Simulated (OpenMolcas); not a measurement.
Ni³⁺: multiconfigurational calculation

System: Ni³⁺, among 5 point charges of −2.6 e at 1.78 Å, trigonal bipyramid (D3h), axial distortion 1.18, whose field is part of the energies.
Method: state-averaged CASSCF, active space 7 electrons in the shell 3d, basis ANO-RCC-VDZP, DKH2 scalar Hamiltonian, spin-orbit coupling by RASSI with atomic mean-field integrals (OpenMolcas).

### Input file
```
&GATEWAY
Coord
1

Ni 0.0 0.0 0.0
Basis=ANO-RCC-VDZP
Group=NoSym
NoMove
AngMom=0.0 0.0 0.0
AMFI
XField
5 Angstrom 0
1.780000 0.000000 0.000000 -2.600000
-0.890000 1.541525 0.000000 -2.600000
-0.890000 -1.541525 0.000000 -2.600000
0.000000 0.000000 2.100400 -2.600000
0.000000 0.000000 -2.100400 -2.600000
&SEWARD
&RASSCF
FileOrb=start.orb
Symmetry=1
Spin=4
nActEl=7 0 0
Inactive=9
Ras2=5
CIRoot=10 10 1
SDav=10
CIMx=300
Iter=120 100
PrWF=0.3
OrbListing=Nothing
MaxOrb=0
>>> COPY $Project.JobIph JOB001
&RASSCF
FileOrb=start.orb
Symmetry=1
Spin=2
nActEl=7 0 0
Inactive=9
Ras2=5
CIRoot=40 40 1
SDav=40
CIMx=300
Iter=120 100
PrWF=0.3
OrbListing=Nothing
MaxOrb=0
>>> COPY $Project.JobIph JOB002
&RASSI
NrOfJobIphs=2 10 40
1 2 3 4 5 6 7 8 9 10
1 2 3 4 5 6 7 8 9 10 11 12 13 14 15 16 17 18 19 20 21 22 23 24 25 26 27
28 29 30 31 32 33 34 35 36 37 38 39 40
IphNames
JOB001
JOB002
EJob
SpinOrbit
DIPRint=1.0
SOCoupling=1000.0
Subsets=2
Property=9
'ANGMOM' 1 'ANGMOM' 2 'ANGMOM' 3 'MLTPL  1' 1 'MLTPL  1' 2 'MLTPL  1' 3
'AMFI' 1 'AMFI' 2 'AMFI' 3
SOProperty=3
'ANGMOM' 1 'ANGMOM' 2 'ANGMOM' 3
```

The file start.orb holds starting orbitals from an earlier step. A driver script formed the levels outside the program, from RASSI's spin-orbit matrix and the active-space energies, averaged over the components of each term or state.

Launched with:
```bash
OMP_NUM_THREADS=1 MOLCAS_MEM=1689 MOLCAS_PROJECT=a pymolcas a.inp > a.log  # once for each step of the input, in one work folder
```

### The program's output (extracts)
```
--- SEWARD ---
Basis set label: NI.ANO-RCC...5S4P2D1F.

      Electronic valence basis set:
      ------------------
      Associated Effective Charge  28.000000 au
      Associated Actual Charge     28.000000 au
      Nuclear Model: Point charge

      Shell  nPrim  nBasis  Cartesian Spherical Contaminant
         s      21       5        X
         p      15       4        X
         d      10       2                 X
         f       6       1                 X
                  Relativistic Douglas-Kroll-Hess integrals:
                    - DKH order of Hamiltonian: 2
                    - DKH order of Properties : 0
                  Atomic mean-field integrals
--- RASSCF ---
Wave function specifications:
      -----------------------------

      Number of closed shell electrons          18
      Number of electrons in active shells       7
      Max number of holes in RAS1 space          0
      Max nr of electrons in RAS3 space          0
      Number of inactive orbitals                9
      Number of active orbitals                  5
      Number of secondary orbitals              20
      Spin quantum number                      1.5
      State symmetry                             1
Orbital specifications:
      -----------------------

      Symmetry species                           1
                                                 a
      Frozen orbitals                            0
      Inactive orbitals                          9
      Active orbitals                            5
      RAS1 orbitals                              0
      RAS2 orbitals                              5
      RAS3 orbitals                              0
      Secondary orbitals                        20
      Deleted orbitals                           0
      Number of basis functions                 34
      Number of CSFs                            10
      Number of root(s) required                10
      Iter CI   SX   CI       RASSCF       Energy    max ROT     max BLB   max BLB  Level Ln srch  Step   QN
          iter iter root      energy       change     param      element    value   shift minimum  type update
 Nr of preliminary CI iterations:   1
      Total energies have been shifted. Add                -1000.00 au
        1   1    8    0  -527.42958594    0.00E+00  -1.62E-01*  12  25 1  6.55E-01*  0.04   0.00    SX    NO
        2   1    9    0  -527.74037664   -3.11E-01* -6.42E-02    9  22 1  4.22E-01*  0.56   0.00    SX    NO
        3   1    8    0  -527.80765095   -6.73E-02*  3.46E-02    8  21 1 -1.53E-01*  0.29   0.00    SX    NO
        4   1    8    0  -527.81853360   -1.09E-02* -2.00E-02    9  22 1  9.60E-02*  0.42   0.00    SX    NO
        5   1    8    0  -527.82273266   -4.20E-03*  7.06E-03    8  21 1 -5.44E-02*  0.34   0.65    QN   YES
        6   1    7    0  -527.82461290   -1.88E-03* -2.74E-03   12  16 1  1.76E-03*  0.37   1.02    QN   YES
        7   1    6    0  -527.82462434   -1.14E-05* -2.60E-03   12  16 1  1.08E-03*  0.37   1.95    LS   YES
        8   1    7    0  -527.82462792   -3.58E-06*  9.91E-04    9  22 1  1.10E-03*  0.37   1.01    QN   YES
        9   1    6    0  -527.82462912   -1.21E-06*  4.48E-04   10  18 1  2.32E-04*  0.37   1.45    LS   YES
       10   1    6    0  -527.82462925   -1.30E-07* -1.94E-04    8  21 1 -1.94E-04*  0.37   1.00    QN   YES
       11   1    6    0  -527.82462937   -1.11E-07* -9.25E-05    8  21 1 -7.10E-05   0.37   1.48    LS   YES
       12   1    4    0  -527.82462938   -1.30E-08* -5.83E-06   11  24 1 -1.61E-05   0.37   1.00    QN   YES
       13   1    3    0  -527.82462938   -4.29E-10   2.01E-06   11  24 1 -5.09E-06   0.37   1.35    QN   YES
      Convergence after 13 iterations
       14   1    3    0  -527.82462938   -3.62E-11   2.01E-06   12  25 1  4.13E-07   0.37   1.35    QN   YES
      Natural orbitals and occupation numbers for root  1
      sym 1:   1.123642   1.876358   1.000000   1.876358   1.123642
      Natural orbitals and occupation numbers for root  2
      sym 1:   1.499999   1.500001   1.000000   1.499999   1.500001
      Natural orbitals and occupation numbers for root  3
      sym 1:   1.499998   1.499998   1.000000   1.500002   1.500002
::    RASSCF root number  1 Total energy:  -1527.86698331
::    RASSCF root number  2 Total energy:  -1527.85685436
::    RASSCF root number  3 Total energy:  -1527.85683033
::    RASSCF root number  4 Total energy:  -1527.85633233
::    RASSCF root number  5 Total energy:  -1527.85633233
::    RASSCF root number  6 Total energy:  -1527.84060645
::    RASSCF root number  7 Total energy:  -1527.84060644
::    RASSCF root number  8 Total energy:  -1527.76022527
::    RASSCF root number  9 Total energy:  -1527.76022527
::    RASSCF root number 10 Total energy:  -1527.75129770
--- RASSCF ---
Wave function specifications:
      -----------------------------

      Number of closed shell electrons          18
      Number of electrons in active shells       7
      Max number of holes in RAS1 space          0
      Max nr of electrons in RAS3 space          0
      Number of inactive orbitals                9
      Number of active orbitals                  5
      Number of secondary orbitals              20
      Spin quantum number                      0.5
      State symmetry                             1
Orbital specifications:
      -----------------------

      Symmetry species                           1
                                                 a
      Frozen orbitals                            0
      Inactive orbitals                          9
      Active orbitals                            5
      RAS1 orbitals                              0
      RAS2 orbitals                              5
      RAS3 orbitals                              0
      Secondary orbitals                        20
      Deleted orbitals                           0
      Number of basis functions                 34
      Number of CSFs                            40
      Number of root(s) required                40
      Iter CI   SX   CI       RASSCF       Energy    max ROT     max BLB   max BLB  Level Ln srch  Step   QN
          iter iter root      energy       change     param      element    value   shift minimum  type update
 Nr of preliminary CI iterations:   1
      Total energies have been shifted. Add                -1000.00 au
        1   1    7    0  -527.68593179    0.00E+00   5.39E-03   12  25 1 -1.82E-02*  0.37   0.00    SX    NO
        2   1    8    0  -527.68625758   -3.26E-04*  2.06E-03    9  21 1 -1.49E-02*  0.35   0.00    SX    NO
        3   1    8    0  -527.68631949   -6.19E-05*  1.57E-03    7  22 1  5.72E-03*  0.36   0.00    SX    NO
        4   1    7    0  -527.68633954   -2.01E-05* -8.36E-04    9  21 1 -4.16E-03*  0.35   0.00    SX    NO
        5   1    7    0  -527.68634667   -7.13E-06*  4.41E-04    7  22 1  2.32E-03*  0.36   0.64    QN   YES
        6   1    6    0  -527.68635053   -3.86E-06*  4.46E-04   12  16 1  2.56E-04*  0.36   1.05    QN   YES
        7   1    5    0  -527.68635072   -1.88E-07*  6.68E-04   12  16 1  1.64E-04*  0.36   2.50    LS   YES
        8   1    6    0  -527.68635083   -1.11E-07* -1.33E-04    9  21 1 -1.51E-04*  0.36   1.04    QN   YES
        9   1    5    0  -527.68635085   -2.55E-08* -1.84E-05   10  23 1  2.00E-05   0.36   1.16    QN   YES
       10   1    4    0  -527.68635085   -6.61E-10  -2.27E-06   10  18 1  3.42E-06   0.36   1.08    QN   YES
      Convergence after 10 iterations
       11   1    4    0  -527.68635085   -2.64E-11  -2.27E-06    9  21 1  9.64E-07   0.36   1.08    QN   YES
      Natural orbitals and occupation numbers for root  1
      sym 1:   1.116123   1.813526   1.085584   1.774876   1.209891
      Natural orbitals and occupation numbers for root  2
      sym 1:   1.105577   1.774876   1.211716   1.813526   1.094306
      Natural orbitals and occupation numbers for root  3
      sym 1:   1.217141   1.766101   0.711503   1.725891   1.579365
::    RASSCF root number  1 Total energy:  -1527.76298297
::    RASSCF root number  2 Total energy:  -1527.76298297
::    RASSCF root number  3 Total energy:  -1527.76234012
::    RASSCF root number  4 Total energy:  -1527.76234012
::    RASSCF root number  5 Total energy:  -1527.75923400
::    RASSCF root number  6 Total energy:  -1527.75903149
::    RASSCF root number  7 Total energy:  -1527.75750334
::    RASSCF root number  8 Total energy:  -1527.75705436
::    RASSCF root number  9 Total energy:  -1527.75705436
::    RASSCF root number 10 Total energy:  -1527.73186820
::    RASSCF root number 11 Total energy:  -1527.72852794
::    RASSCF root number 12 Total energy:  -1527.72841460
::    RASSCF root number 13 Total energy:  -1527.72799695
::    RASSCF root number 14 Total energy:  -1527.72799695
::    RASSCF root number 15 Total energy:  -1527.72703698
::    RASSCF root number 16 Total energy:  -1527.72703698
::    RASSCF root number 17 Total energy:  -1527.72476381
::    RASSCF root number 18 Total energy:  -1527.72476381
::    RASSCF root number 19 Total energy:  -1527.72298365
::    RASSCF root number 20 Total energy:  -1527.72298365
::    RASSCF root number 21 Total energy:  -1527.72035692
::    RASSCF root number 22 Total energy:  -1527.72035692
::    RASSCF root number 23 Total energy:  -1527.71510571
::    RASSCF root number 24 Total energy:  -1527.71359635
::    RASSCF root number 25 Total energy:  -1527.70867058
::    RASSCF root number 26 Total energy:  -1527.70867058
::    RASSCF root number 27 Total energy:  -1527.70797019
::    RASSCF root number 28 Total energy:  -1527.70797019
::    RASSCF root number 29 Total energy:  -1527.63255578
::    RASSCF root number 30 Total energy:  -1527.63225462
--- RASSI ---
SPIN-FREE ENERGIES:
  (Shifted by EMIN (a.u.) =      -1527.8669833102)

 SF State       Relative EMIN(au)   Rel lowest level(eV)    D:o, cm**(-1)      L_eff

     1             0.0000000000        0.0000000000              0.0000         3.0
     2             0.0101289538        0.2756228751           2223.0484         3.0
     3             0.0101529786        0.2762766216           2228.3212         3.0
     4             0.0106509796        0.2898279207           2337.6198         3.0
     5             0.0106509803        0.2898279381           2337.6200         3.0
     6             0.0263768640        0.7177510329           5789.0525         3.0
     7             0.0263768663        0.7177510963           5789.0530         3.0
    11             0.1040003446        2.8299935460          22825.4373         4.2
    12             0.1040003446        2.8299935460          22825.4373         4.2
    13             0.1046431879        2.8474862034          22966.5251         4.0
    14             0.1046431889        2.8474862305          22966.5253         4.0
     8             0.1067580401        2.9050342654          23430.6815         1.0
     9             0.1067580421        2.9050343193          23430.6819         1.0
    15             0.1077493055        2.9320079705          23648.2391         4.0
    16             0.1079518191        2.9375186464          23692.6857         4.0
    17             0.1094799681        2.9791016985          24028.0756         3.9
    18             0.1099289467        2.9913190290          24126.6151         4.0
    19             0.1099289473        2.9913190445          24126.6152         4.0
    10             0.1156856100        3.1479658174          25390.0566         1.0
    20             0.1351151071        3.6766693672          29654.3383         2.5
    21             0.1384553731        3.7675626361          30387.4420         5.0
    22             0.1385687073        3.7706466155          30412.3159         5.0
    23             0.1389863555        3.7820114015          30503.9791         2.7
    24             0.1389863560        3.7820114172          30503.9793         2.7
    25             0.1399463304        3.8081336498          30714.6693         5.0
    26             0.1399463304        3.8081336498          30714.6693         5.0
    27             0.1422194995        3.8699897314          31213.5722         4.8
    28             0.1422194995        3.8699897314          31213.5722         4.8
    29             0.1439996560        3.9184302591          31604.2714         4.8
    30             0.1439996568        3.9184302813          31604.2716         4.8
    31             0.1466263922        3.9899073921          32180.7734         3.5
    32             0.1466263928        3.9899074075          32180.7735         3.5
    33             0.1518776007        4.1328000552          33333.2804         2.2
    34             0.1533869577        4.1738717506          33664.5460         4.3
    35             0.1583127276        4.3079087772          34745.6275         2.5
    36             0.1583127276        4.3079087772          34745.6275         2.5
    37             0.1590131184        4.3269673818          34899.3455         3.1
    38             0.1590131196        4.3269674160          34899.3458         3.1
    39             0.2344275328        6.3790981417          51450.8963         3.0
    40             0.2347286879        6.3872929887          51516.9922         3.0
Eigenvalues of complex Hamiltonian:
   -----------------------------------
  (Shifted by EMIN (a.u.) =      -1527.8669833102)

 SO State       Relative EMIN(au)   Rel lowest level(eV)    D:o, cm**(-1)     J-value

     1            -0.0023879232        0.0000000000              0.0000         4.2
     2            -0.0023879232        0.0000000000              0.0000         4.2
     3            -0.0013418593        0.0284648491            229.5845         3.7
     4            -0.0013418593        0.0284648491            229.5845         3.7
     5             0.0045658047        0.1892205765           1526.1669         1.7
     6             0.0045658047        0.1892205765           1526.1669         1.7
     7             0.0077538322        0.2759712246           2225.8580         2.4
     8             0.0077538322        0.2759712246           2225.8580         2.4
     9             0.0079038059        0.2800522155           2258.7734         3.4
    10             0.0079038059        0.2800522155           2258.7734         3.4
    11             0.0101228738        0.3404361308           2745.8026         3.2
    12             0.0101228738        0.3404361308           2745.8026         3.2
    13             0.0112350751        0.3707006678           2989.9025         3.3
    14             0.0112350751        0.3707006678           2989.9025         3.3
    15             0.0112869736        0.3721128977           3001.2929         2.4
    16             0.0112869736        0.3721128977           3001.2929         2.4
    17             0.0135380271        0.4333671849           3495.3421         2.4
    18             0.0135380271        0.4333671849           3495.3421         2.4
    19             0.0147537237        0.4664479761           3762.1566         1.9
    20             0.0147537237        0.4664479761           3762.1566         1.9
    21             0.0230280036        0.6916026004           5578.1512         2.4
    22             0.0230280036        0.6916026004           5578.1512         2.4
    23             0.0261501308        0.7765600093           6263.3789         2.3
    24             0.0261501308        0.7765600093           6263.3789         2.3
    25             0.0284992125        0.8404817797           6778.9427         2.3
    26             0.0284992125        0.8404817797           6778.9427         2.3
    27             0.0301838739        0.8863237514           7148.6832         2.3
    28             0.0301838739        0.8863237514           7148.6832         2.3
    29             0.1014471972        2.8254975675          22789.1748         3.7
    30             0.1014471972        2.8254975675          22789.1748         3.7
    31             0.1019883044        2.8402218447          22907.9341         2.9
    32             0.1019883044        2.8402218447          22907.9341         2.9
    33             0.1027471915        2.8608722143          23074.4905         2.0
    34             0.1027471915        2.8608722143          23074.4905         2.0
    35             0.1048776996        2.9188462921          23542.0830         1.3
    36             0.1048776996        2.9188462921          23542.0830         1.3
    37             0.1052205553        2.9281758707          23617.3311         2.6
    38             0.1052205553        2.9281758707          23617.3311         2.6
    39             0.1057285337        2.9419986679          23728.8195         3.6
    40             0.1057285337        2.9419986679          23728.8195         3.6
    41             0.1060524158        2.9508119507          23799.9034         1.8
Weights of the five most important spin-orbit-free states for each spin-orbit state.

 SO State  Total energy (au)           Spin-free states, spin, and weights
 -------------------------------------------------------------------------------------------------------
    1        -0.002388       1 1.5  0.8632    4 1.5  0.0667    5 1.5  0.0667   17 0.5  0.0018    6 1.5  0.0005
    2        -0.002388       1 1.5  0.8632    4 1.5  0.0667    5 1.5  0.0667   17 0.5  0.0018    6 1.5  0.0005
    3        -0.001342       1 1.5  0.8965    5 1.5  0.0499    4 1.5  0.0499    6 1.5  0.0010    7 1.5  0.0010
    4        -0.001342       1 1.5  0.8965    5 1.5  0.0499    4 1.5  0.0499    6 1.5  0.0010    7 1.5  0.0010
    5         0.004566       2 1.5  0.4997    3 1.5  0.4973   12 0.5  0.0013   11 0.5  0.0013   28 0.5  0.0002
    6         0.004566       2 1.5  0.4997    3 1.5  0.4973   12 0.5  0.0013   11 0.5  0.0013   28 0.5  0.0002
    7         0.007754       2 1.5  0.4898    3 1.5  0.4778    6 1.5  0.0150    7 1.5  0.0150   15 0.5  0.0005
    8         0.007754       2 1.5  0.4898    3 1.5  0.4778    6 1.5  0.0150    7 1.5  0.0150   15 0.5  0.0005
    9         0.007904       4 1.5  0.4580    5 1.5  0.4580    6 1.5  0.0235    7 1.5  0.0235    3 1.5  0.0200
   10         0.007904       4 1.5  0.4580    5 1.5  0.4580    6 1.5  0.0235    7 1.5  0.0235    3 1.5  0.0200
   11         0.010123       4 1.5  0.4189    5 1.5  0.4189    1 1.5  0.1006    6 1.5  0.0228    7 1.5  0.0228
   12         0.010123       4 1.5  0.4189    5 1.5  0.4189    1 1.5  0.1006    6 1.5  0.0228    7 1.5  0.0228
```

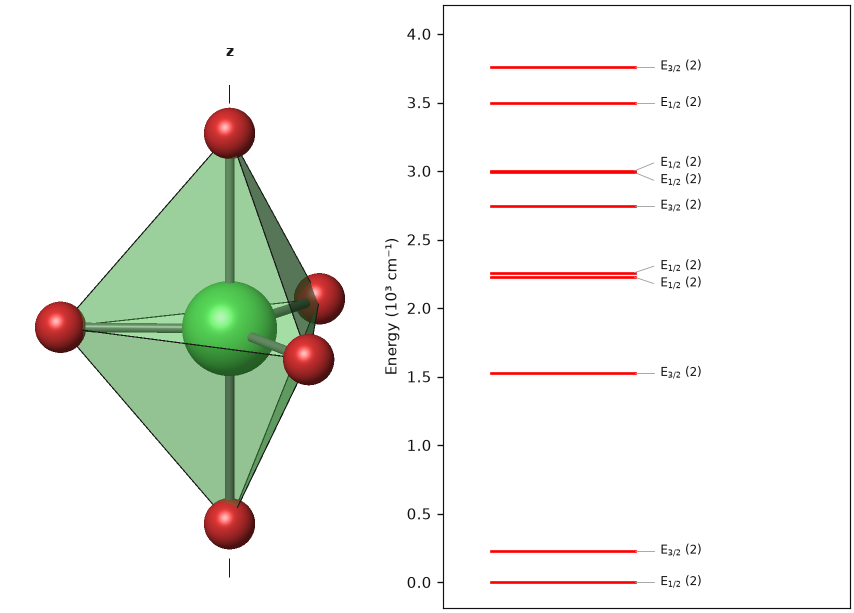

Fig. 1: Ni³⁺ (3d⁷) among 5 point charges of −2.6 e at 1.78 Å, arranged as: trigonal bipyramid (D3h), axial distortion 1.18, with its levels. Labels give the representation in O, Td, D4 or D3 as the site allows (double group for half-integer spin) where it could be assigned and, in brackets, the degeneracy; spin-free states, where drawn, share the zero of the spin-orbit levels. The ground level is E₁/₂, a Kramers doublet, 100 % from states of spin multiplicity 4. Its principal g values are 1.93, 5.81 and 5.81, easy-plane. The next level lies at 230 cm⁻¹ (E₃/₂).

### Key numbers

- outcome: converged
- energy of the lowest spin-free term: −1527.86698 hartree
- energy of the lowest spin-orbit level: −1527.86937 hartree
- largest spread among components of a term: 0.0 cm⁻¹
- hardware: 1 thread of Arm Neoverse V2, 24 GiB of memory available, shared host
- wall time: 9.9 s

### Notes

Without dynamic correlation the splittings between terms come out too large, often by 20 to 50 %. To bear in mind: point charges lack covalency, field too small at true ligand charges; small active space favours high spin, ground spin may be wrong.
